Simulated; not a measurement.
# Counting the atoms in a cell of NbC

Niobocarbide (NbC) (space group Fm3̄m, No. 225), a = 4.485 Å. This is the relaxed structure, by PBE.

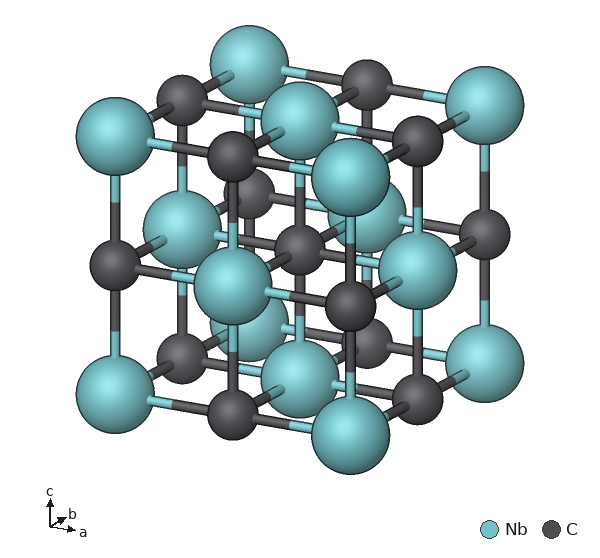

The picture shows more atoms than one cell owns: a corner is shared by eight cells, an edge by four and a face by two. That gives:

```
element        place  drawn  share of each  atoms
     Nb  at a corner      8            1/8      1
     Nb    on a face      6            1/2      3
      C   on an edge     12            1/4      3
      C       inside      1              1      1
```

So the cell holds 4 Nb and 4 C, which is four formula units of NbC.

Its volume is 90.22 Å³ and the atoms in it weigh 419.67 u, so the density is 419.67 × 1.6605 / 90.22 = 7.72 g/cm³.

The run (cell relaxation, PBE, NbC, 2 atoms, k-mesh 14×14×14, cutoff 420 eV) took 4.2 s on 4 threads of Arm Neoverse N1, shared host.
